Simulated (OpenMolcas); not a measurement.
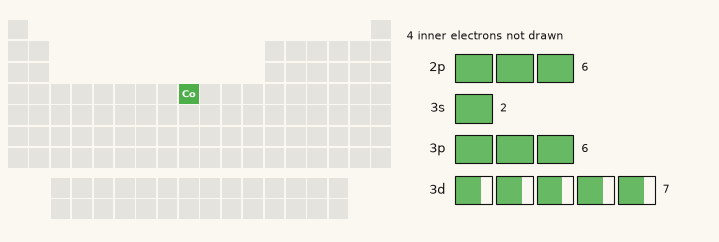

Left, the place of cobalt in the periodic table; right, the outer shells of the leading configuration of the lowest level: a box for each of the 2l + 1 orbitals, shaded by the share of the shell that is filled, with the electron count at the right.

# Multiconfigurational calculation for Co²⁺ (part 1 of 2)

- system: Co²⁺, among 4 point charges of −2 e at 1.66 Å, tetrahedron (Td), whose field is part of the energies.
- method: state-averaged CASSCF, active space 7 electrons in the shell 3d, basis ANO-RCC-VDZP, DKH2 scalar Hamiltonian, spin-orbit coupling by RASSI with atomic mean-field integrals (OpenMolcas)

### Input file
```
&GATEWAY
Coord
1

Co 0.0 0.0 0.0
Basis=ANO-RCC-VDZP
Group=NoSym
NoMove
AngMom=0.0 0.0 0.0
AMFI
XField
4 Angstrom 0
0.958401 0.958401 0.958401 -2.000000
0.958401 -0.958401 -0.958401 -2.000000
-0.958401 0.958401 -0.958401 -2.000000
-0.958401 -0.958401 0.958401 -2.000000
&SEWARD
&RASSCF
FileOrb=start.orb
Symmetry=1
Spin=4
nActEl=7 0 0
Inactive=9
Ras2=5
CIRoot=10 10 1
SDav=10
CIMx=300
Iter=120 100
PrWF=0.3
OrbListing=Nothing
MaxOrb=0
>>> COPY $Project.JobIph JOB001
&RASSCF
FileOrb=start.orb
Symmetry=1
Spin=2
nActEl=7 0 0
Inactive=9
Ras2=5
CIRoot=40 40 1
SDav=40
CIMx=300
Iter=120 100
PrWF=0.3
OrbListing=Nothing
MaxOrb=0
>>> COPY $Project.JobIph JOB002
&RASSI
NrOfJobIphs=2 10 40
1 2 3 4 5 6 7 8 9 10
1 2 3 4 5 6 7 8 9 10 11 12 13 14 15 16 17 18 19 20 21 22 23 24 25 26 27
28 29 30 31 32 33 34 35 36 37 38 39 40
IphNames
JOB001
JOB002
EJob
SpinOrbit
DIPRint=1.0
SOCoupling=1000.0
Subsets=2
Property=9
'ANGMOM' 1 'ANGMOM' 2 'ANGMOM' 3 'MLTPL  1' 1 'MLTPL  1' 2 'MLTPL  1' 3
'AMFI' 1 'AMFI' 2 'AMFI' 3
SOProperty=3
'ANGMOM' 1 'ANGMOM' 2 'ANGMOM' 3
```

The file start.orb holds starting orbitals from an earlier step. A driver script formed the levels outside the program, from RASSI's spin-orbit matrix and the active-space energies, averaged over the components of each term or state.

Launched with:
```bash
OMP_NUM_THREADS=1 MOLCAS_MEM=1689 MOLCAS_PROJECT=a pymolcas a.inp > a.log  # once for each step of the input, in one work folder
```

### Output (extracts)
```
--- SEWARD ---
Basis set label: CO.ANO-RCC...5S4P2D1F.

      Electronic valence basis set:
      ------------------
      Associated Effective Charge  27.000000 au
      Associated Actual Charge     27.000000 au
      Nuclear Model: Point charge

      Shell  nPrim  nBasis  Cartesian Spherical Contaminant
         s      21       5        X
         p      15       4        X
         d      10       2                 X
         f       6       1                 X
                  Relativistic Douglas-Kroll-Hess integrals:
                    - DKH order of Hamiltonian: 2
                    - DKH order of Properties : 0
                  Atomic mean-field integrals
--- RASSCF ---
Wave function specifications:
      -----------------------------

      Number of closed shell electrons          18
      Number of electrons in active shells       7
      Max number of holes in RAS1 space          0
      Max nr of electrons in RAS3 space          0
      Number of inactive orbitals                9
      Number of active orbitals                  5
      Number of secondary orbitals              20
      Spin quantum number                      1.5
      State symmetry                             1
Orbital specifications:
      -----------------------

      Symmetry species                           1
                                                 a
      Frozen orbitals                            0
      Inactive orbitals                          9
      Active orbitals                            5
      RAS1 orbitals                              0
      RAS2 orbitals                              5
      RAS3 orbitals                              0
      Secondary orbitals                        20
      Deleted orbitals                           0
      Number of basis functions                 34
      Number of CSFs                            10
      Number of root(s) required                10
      Iter CI   SX   CI       RASSCF       Energy    max ROT     max BLB   max BLB  Level Ln srch  Step   QN
          iter iter root      energy       change     param      element    value   shift minimum  type update
 Nr of preliminary CI iterations:   1
      Total energies have been shifted. Add                -1000.00 au
        1   1    7    0  -396.05625378    0.00E+00  -5.94E-02   10  23 1  2.15E-01*  0.75   0.00    SX    NO
        2   1    7    0  -396.11715629   -6.09E-02*  3.50E-02    9  22 1  1.31E-01*  0.92   0.00    SX    NO
        3   1    7    0  -396.13420421   -1.70E-02* -2.17E-02   10  19 1  4.30E-02*  0.84   0.00    SX    NO
        4   1    7    0  -396.14035852   -6.15E-03*  1.72E-02   10  19 1  3.15E-02*  0.86   0.00    SX    NO
        5   1    6    0  -396.14307042   -2.71E-03* -3.17E-02   10  19 1  2.08E-02*  0.84   2.03    QN   YES
        6   1    6    0  -396.14541738   -2.35E-03*  4.49E-03   14  27 1  8.11E-03*  0.83   1.14    QN   YES
        7   1    6    0  -396.14551152   -9.41E-05* -1.16E-03   14  27 1  2.81E-03*  0.83   1.21    QN   YES
        8   1    6    0  -396.14552312   -1.16E-05*  4.99E-04   10  23 1 -9.36E-04*  0.84   1.43    LS   YES
        9   1    6    0  -396.14552427   -1.15E-06*  3.33E-04    8  21 1  9.61E-04*  0.84   1.00    QN   YES
       10   1    5    0  -396.14552531   -1.04E-06*  1.03E-04    8  21 1  2.39E-04*  0.84   1.30    QN   YES
       11   1    4    0  -396.14552537   -6.13E-08* -2.10E-06    8  18 1 -9.33E-06   0.84   1.01    QN   YES
       12   1    3    0  -396.14552537   -2.25E-10   1.15E-06    8  18 1 -2.94E-06   0.84   1.48    QN   YES
      Convergence after 12 iterations
       13   1    3    0  -396.14552537   -2.80E-11   1.15E-06   10  31 1  2.42E-07   0.84   1.48    QN   YES
      Natural orbitals and occupation numbers for root  1
      sym 1:   1.000000   1.000000   2.000000   1.000000   2.000000
      Natural orbitals and occupation numbers for root  2
      sym 1:   1.059081   1.940919   1.940919   1.000000   1.059081
      Natural orbitals and occupation numbers for root  3
      sym 1:   1.943959   1.056041   1.943959   1.000000   1.056041
::    RASSCF root number  1 Total energy:  -1396.18272757
::    RASSCF root number  2 Total energy:  -1396.17188861
::    RASSCF root number  3 Total energy:  -1396.17188861
::    RASSCF root number  4 Total energy:  -1396.17188861
::    RASSCF root number  5 Total energy:  -1396.16363762
::    RASSCF root number  6 Total energy:  -1396.16363762
::    RASSCF root number  7 Total energy:  -1396.16363762
::    RASSCF root number  8 Total energy:  -1396.08864914
::    RASSCF root number  9 Total energy:  -1396.08864914
::    RASSCF root number 10 Total energy:  -1396.08864914
--- RASSCF ---
Wave function specifications:
      -----------------------------

      Number of closed shell electrons          18
      Number of electrons in active shells       7
      Max number of holes in RAS1 space          0
      Max nr of electrons in RAS3 space          0
      Number of inactive orbitals                9
      Number of active orbitals                  5
      Number of secondary orbitals              20
      Spin quantum number                      0.5
      State symmetry                             1
Orbital specifications:
      -----------------------

      Symmetry species                           1
                                                 a
      Frozen orbitals                            0
      Inactive orbitals                          9
      Active orbitals                            5
      RAS1 orbitals                              0
      RAS2 orbitals                              5
      RAS3 orbitals                              0
      Secondary orbitals                        20
      Deleted orbitals                           0
      Number of basis functions                 34
      Number of CSFs                            40
      Number of root(s) required                40
      Iter CI   SX   CI       RASSCF       Energy    max ROT     max BLB   max BLB  Level Ln srch  Step   QN
          iter iter root      energy       change     param      element    value   shift minimum  type update
 Nr of preliminary CI iterations:   1
      Total energies have been shifted. Add                -1000.00 au
        1   1    6    0  -396.02745569    0.00E+00  -4.83E-03   12  25 1 -1.58E-02*  0.83   0.00    SX    NO
        2   1    6    0  -396.02781683   -3.61E-04* -1.03E-03    7  20 1 -1.33E-02*  0.82   0.00    SX    NO
        3   1    6    0  -396.02788106   -6.42E-05* -1.06E-03   12  25 1 -2.36E-03*  0.82   0.00    SX    NO
        4   1    6    0  -396.02789663   -1.56E-05*  4.41E-04    7  20 1 -2.31E-03*  0.82   0.00    SX    NO
        5   1    6    0  -396.02790160   -4.98E-06*  6.43E-04   13  18 1  7.62E-04*  0.82   1.10    QN   YES
        6   1    5    0  -396.02790425   -2.64E-06*  5.70E-04    7  20 1  4.78E-04*  0.82   1.89    LS   YES
        7   1    5    0  -396.02790500   -7.53E-07*  3.66E-05    7  20 1  5.29E-04*  0.82   1.00    QN   YES
        8   1    4    0  -396.02790513   -1.29E-07* -1.48E-05    7  20 1  1.14E-04*  0.82   1.40    LS   YES
        9   1    5    0  -396.02790514   -1.17E-08* -2.70E-05   12  25 1  9.16E-05   0.82   1.00    QN   YES
       10   1    4    0  -396.02790515   -7.01E-09   9.19E-06   12  25 1  2.24E-05   0.82   1.27    QN   YES
      Convergence after 10 iterations
       11   1    4    0  -396.02790515   -5.19E-10   9.19E-06   13  26 1 -4.70E-06   0.82   1.27    QN   YES
      Natural orbitals and occupation numbers for root  1
      sym 1:   1.165480   1.165519   1.606154   1.230862   1.831985
      Natural orbitals and occupation numbers for root  2
      sym 1:   1.229785   1.166596   1.828065   1.165097   1.610458
      Natural orbitals and occupation numbers for root  3
      sym 1:   1.166593   1.229756   1.827961   1.165118   1.610572
::    RASSCF root number  1 Total energy:  -1396.09236175
::    RASSCF root number  2 Total energy:  -1396.09236175
::    RASSCF root number  3 Total energy:  -1396.09236175
::    RASSCF root number  4 Total energy:  -1396.09190422
::    RASSCF root number  5 Total energy:  -1396.09190422
::    RASSCF root number  6 Total energy:  -1396.09183327
::    RASSCF root number  7 Total energy:  -1396.08564235
::    RASSCF root number  8 Total energy:  -1396.08564235
::    RASSCF root number  9 Total energy:  -1396.08564235
::    RASSCF root number 10 Total energy:  -1396.06691388
::    RASSCF root number 11 Total energy:  -1396.06691388
::    RASSCF root number 12 Total energy:  -1396.06691388
::    RASSCF root number 13 Total energy:  -1396.06436622
::    RASSCF root number 14 Total energy:  -1396.06436622
::    RASSCF root number 15 Total energy:  -1396.06436622
::    RASSCF root number 16 Total energy:  -1396.06083562
::    RASSCF root number 17 Total energy:  -1396.06083562
::    RASSCF root number 18 Total energy:  -1396.05757634
::    RASSCF root number 19 Total energy:  -1396.05757634
::    RASSCF root number 20 Total energy:  -1396.05757634
::    RASSCF root number 21 Total energy:  -1396.05535782
::    RASSCF root number 22 Total energy:  -1396.05535782
::    RASSCF root number 23 Total energy:  -1396.05535782
::    RASSCF root number 24 Total energy:  -1396.04804129
::    RASSCF root number 25 Total energy:  -1396.04804129
::    RASSCF root number 26 Total energy:  -1396.04804129
::    RASSCF root number 27 Total energy:  -1396.04432467
::    RASSCF root number 28 Total energy:  -1396.04432467
::    RASSCF root number 29 Total energy:  -1395.98459669
::    RASSCF root number 30 Total energy:  -1395.98065583
```

(Continued in part 2.) Outcome of the run: converged.

The OpenMolcas run behind this took 8 s (wall time) on one thread (processor not recorded).
